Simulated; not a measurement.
## BaZrO3: 7 runs along one coordinate

System: BaZrO3 (5 atoms in the cell).
Method: DFT, PBEsol, all-electron LAPW, scalar-relativistic; levels at fixed fractional wave vectors of a strained or displaced cell, no spin polarisation.

The 7 runs differ only in the geometry, by an even scaling of the cell at fixed fractional positions. The structure derives from an entry of the Crystallography Open Database.

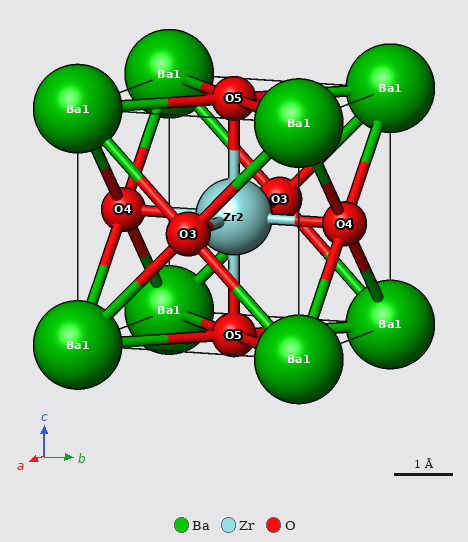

Figure 1. The structure of run 4 (ball-and-stick view of the cell of the calculation, seen slightly off an axis; atoms are numbered from 1 in the order of the input).

### Input of run 4
```yaml
crystal:
  lattice:
    - [4.14855235861, 0.0, 0.0]
    - [0.0, 4.14855235861, 0.0]
    - [0.0, 0.0, 4.14855235861]
  atoms:
    - { symbol: Ba, position: [0.0, 0.0, 0.0] }
    - { symbol: Zr, position: [0.5, 0.5, 0.5] }
    - { symbol: O, position: [0.0, 0.5, 0.5] }
    - { symbol: O, position: [0.5, 0.0, 0.5] }
    - { symbol: O, position: [0.5, 0.5, 0.0] }
kpoints:
  mp_grid: { grid: [4, 4, 4] }
scf:
  occupations: { method: fixed }
  convergence: { dr2_threshold: 1.0e-10 }
hamiltonian:
  xc: pbesol
  pseudopotentials: { kind: all_electron, lapw: { basis_error: 0.0005 } }
output:
  forces: true
  stress: true
  eigenstates:
    kpoints:
      - [0.0, 0.0, 0.0]
      - [0.5, 0.5, 0.5]
      - [-0.5, -0.5, 0.0]
      - [-0.5, 0.0, -0.5]
      - [0.0, -0.5, -0.5]
      - [0.0, -0.5, 0.0]
      - [0.0, 0.0, -0.5]
      - [-0.5, 0.0, 0.0]
  eigenvalues: true
```

Command:
```bash
dft run input.yaml --threads 1 --pin off --max-ram 3072MiB --backend cpu --events-out ev --progress --plain --runs-dir out
```

Lattice vectors (Å) and fractional positions of run 4:
```
   4.148552    0.000000    0.000000
   0.000000    4.148552    0.000000
   0.000000    0.000000    4.148552
Ba  0.000000  0.000000  0.000000
Zr  0.500000  0.500000  0.500000
O   0.000000  0.500000  0.500000
O   0.500000  0.000000  0.500000
O   0.500000  0.500000  0.000000
```

Run 2 differs from it as follows:
```diff
-    - [4.14855235861, 0.0, 0.0]
-    - [0.0, 4.14855235861, 0.0]
-    - [0.0, 0.0, 4.14855235861]
+    - [4.1056902405, 0.0, 0.0]
+    - [0.0, 4.1056902405, 0.0]
+    - [0.0, 0.0, 4.1056902405]
```

### Results, with one run withheld

| run | volume per atom (Å³) | free energy per atom, from the lowest run given (meV) | pressure (GPa) | gap on the mesh (eV) |
| --- | --- | --- | --- | --- |
| 1 | 13.525 | 47.45 | 14.97 | 3.32 |
| 2 | 13.842 | ? | ? | ? |
| 3 | 14.052 | 11.80 | 6.97 | 3.25 |
| 4 | 14.280 | 4.06 | 3.97 | 3.21 |
| 5 | 14.443 | 1.04 | 1.97 | 3.19 |
| 6 | 14.613 | 0.00 | 0.01 | 3.17 |
| 7 | 14.801 | 1.19 | −2.01 | 3.14 |

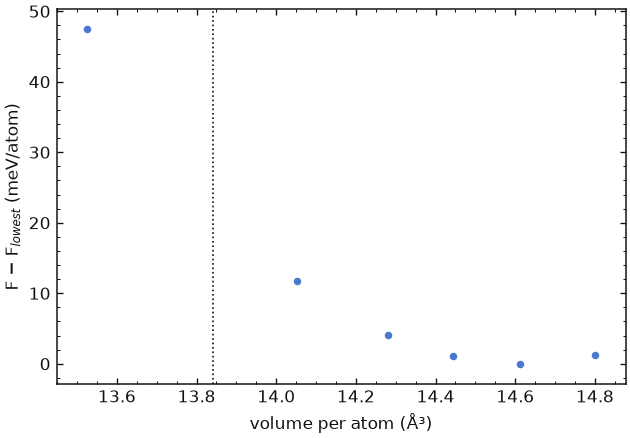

Figure 2. Free energy per atom of the runs given; the dotted line marks run 2.

What should run 2 give?

A cubic polynomial in V^(−2/3) (the Birch–Murnaghan form), fitted to the 6 runs given, misses them by at most 0.01 meV per atom. With x = V^(−2/3) − 0.16993 Å⁻², it reads F = 4.1622 + 3163 x + 6.0304e+05 x² + 7.0812e+05 x³ (meV per atom). At run 2 it gives 22.88 meV per atom, and the run itself gives 22.90. The slope of the fit gives a pressure −dF/dV of 9.97 GPa there, and the run prints 9.98 GPa. The fit has its minimum at 14.614 Å³ per atom, where V d²F/dV² gives 163 GPa: the bulk modulus at this level, since symmetry fixes the shape and the positions. The gap on the mesh goes, without turning, from 3.32 eV in run 1 to 3.14 eV in run 7; run 2 has 3.28 eV. These are gaps of this functional on this mesh, which can miss the band edges; they aren't the measured gap.

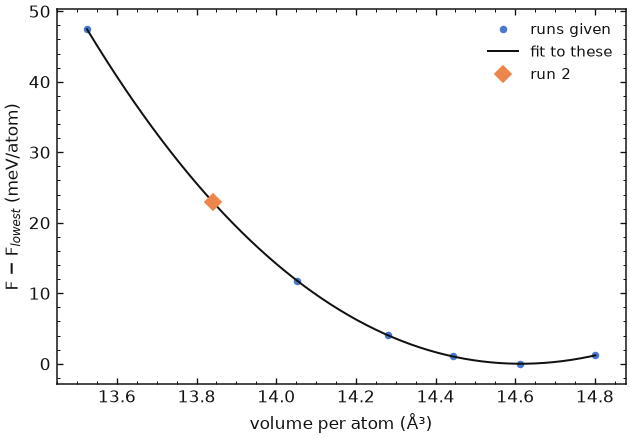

Figure 3. The fit and the withheld run.

### Output, shortened to warnings, some set-up lines, iterations and results (run 2)
```
Basis set: ecut = 389.5295233153021 eV, 1213 PW (Γ), exchange–correlation at level 2
Symmetry: 48 space group operations
k-points: 10 of 64
Initial density: superposition of atomic densities (chi_scale 0.1, normalization cell, long waves kept (reshape's long-wave potential 0.00 eV rms))
[...]
SCF iter   1: F=—  HF=-325297.002478 eV  |F-HF|=—  |Δ(HF+E_count)|=         —  Δρ=1.10e-1  dr2=9.85e0  ethr=1.20e-2  ⟨swp⟩=2.0  Hψ=3285  notcnv=0
SCF iter   2: F=—  HF=-325292.505415 eV  |F-HF|=—  |Δ(HF+E_count)|=    4.50e0  Δρ=2.31e-2  dr2=1.93e-1  ethr=2.35e-4  ⟨swp⟩=2.3  Hψ=2762  notcnv=0
SCF iter   3: F=—  HF=-325291.884619 eV  |F-HF|=—  |Δ(HF+E_count)|=   6.21e-1  Δρ=2.48e-2  dr2=5.47e-1  ethr=2.35e-4  ⟨swp⟩=3.1  Hψ=1764  notcnv=0
SCF iter   4: F=—  HF=-325291.814198 eV  |F-HF|=—  |Δ(HF+E_count)|=         —  Δρ=6.95e-3  dr2=3.76e-2  ethr=2.35e-4  ⟨swp⟩=3.3  Hψ=1754  notcnv=0
SCF iter   5: F=—  HF=-325291.794306 eV  |F-HF|=—  |Δ(HF+E_count)|=   1.99e-2  Δρ=3.02e-3  dr2=6.27e-3  ethr=4.59e-5  ⟨swp⟩=3.0  Hψ=1629  notcnv=0
SCF iter   6: F=—  HF=-325291.789821 eV  |F-HF|=—  |Δ(HF+E_count)|=   4.48e-3  Δρ=3.09e-4  dr2=8.07e-5  ethr=7.65e-6  ⟨swp⟩=3.0  Hψ=1713  notcnv=0
SCF iter   7: F=—  HF=-325291.789848 eV  |F-HF|=—  |Δ(HF+E_count)|=   2.65e-5  Δρ=1.08e-4  dr2=9.40e-6  ethr=9.84e-8  ⟨swp⟩=3.2  Hψ=1718  notcnv=0
SCF iter   8: F=—  HF=-325291.789854 eV  |F-HF|=—  |Δ(HF+E_count)|=   6.05e-6  Δρ=2.57e-5  dr2=5.26e-7  ethr=1.15e-8  ⟨swp⟩=3.6  Hψ=1702  notcnv=0
SCF iter   9: F=—  HF=-325291.789854 eV  |F-HF|=—  |Δ(HF+E_count)|=   4.91e-7  Δρ=1.12e-5  dr2=1.21e-7  ethr=6.41e-10  ⟨swp⟩=3.6  Hψ=1736  notcnv=0
SCF iter  10: F=—  HF=-325291.789854 eV  |F-HF|=—  |Δ(HF+E_count)|=   5.05e-8  Δρ=1.52e-6  dr2=1.59e-9  ethr=1.47e-10  ⟨swp⟩=3.3  Hψ=1676  notcnv=0
SCF iter  11: F=—  HF=-325291.789854 eV  |F-HF|=—  |Δ(HF+E_count)|=  9.31e-10  Δρ=9.34e-7  dr2=5.69e-10  ethr=1.76e-11 (applied; sched 1.94e-12)  ⟨swp⟩=3.0  Hψ=1608  notcnv=0
SCF iter  12: F=-325291.789854 eV  HF=-325291.789854 eV  |F-HF|=0.00e0  |Δ(HF+E_count)|=  3.49e-10  Δρ=1.51e-7  dr2=1.10e-11  ethr=1.71e-11 (applied; sched 1.00e-12)  …
SCF 1 converged in 12 iterations: F = -325291.789854 eV  dr2 = 1.10e-11
NSCF: frozen V_eff on 8 k-points
SCF converged after 12 iterations
Free energy (F): -325291.789854 eV
Harris-Foulkes:  -325291.789854 eV  (|F-HF|=0.00e0)
Internal energy: -325291.789854 eV  (E = F + TS)
E sigma→0 (E₀):  -325291.789854 eV
Fermi energy:    12.813563 eV
--- Per-component energies (eV) ---
  E_band       = -9049.299917
  E_kinetic    = 342984.079732
  E_xc         = -9044.969446
  E_electrostatic = -659230.900139  (all electrons and nuclei)
  E_smearing   = -0.000000  (= −TS)
  E_closure    = 0.000000  (closes the sum)
  E_atoms      = -325249.401278  (free atoms, spherical and without spin; not in F)
  Σ components = -325291.789854   (vs F -325291.789854, Δ=0.00e0)
  Basis errors (estimates in eV, not in F): energy 2.7e-4 per atom: plane waves 2.5e-4 (1.4e-4 summed), levels above the bands 0.0e0, relativity 4.7e-8, radial functions 1.6e-5, core shells 1.7e-8; eigenvalues (radial functions only) 1.8e-5; not estimated: angular momenta, meshes, grids; target …
--- Forces (eV/Å), atoms counted from 1 ---
  atom   1  Ba     0.00000000    -0.00000000     0.00000000
  atom   2  Zr     0.00000000    -0.00000000    -0.00000000
  atom   3  O      0.00000000    -0.00000000     0.00000000
  atom   4  O      0.00000000     0.00000000    -0.00000000
  atom   5  O      0.00000000    -0.00000000    -0.00000000
  max |Σ_I F_I| component: 2.39e-29 eV/Å
--- Stress (GPa, compression-positive) ---
        9.976721      -0.000000      -0.000000
       -0.000000       9.976721       0.000000
       -0.000000       0.000000       9.976721
  P = ⅓ Tr σ = 9.9767 GPa (99.767 kbar)
```

Cost: 7 timed runs behind this (inputs of 5 atoms) took 16 to 19 s of wall time each (median 17 s), on one thread of Intel Xeon 6975P-C (Granite Rapids). The hosts were shared, and the program was a development build.
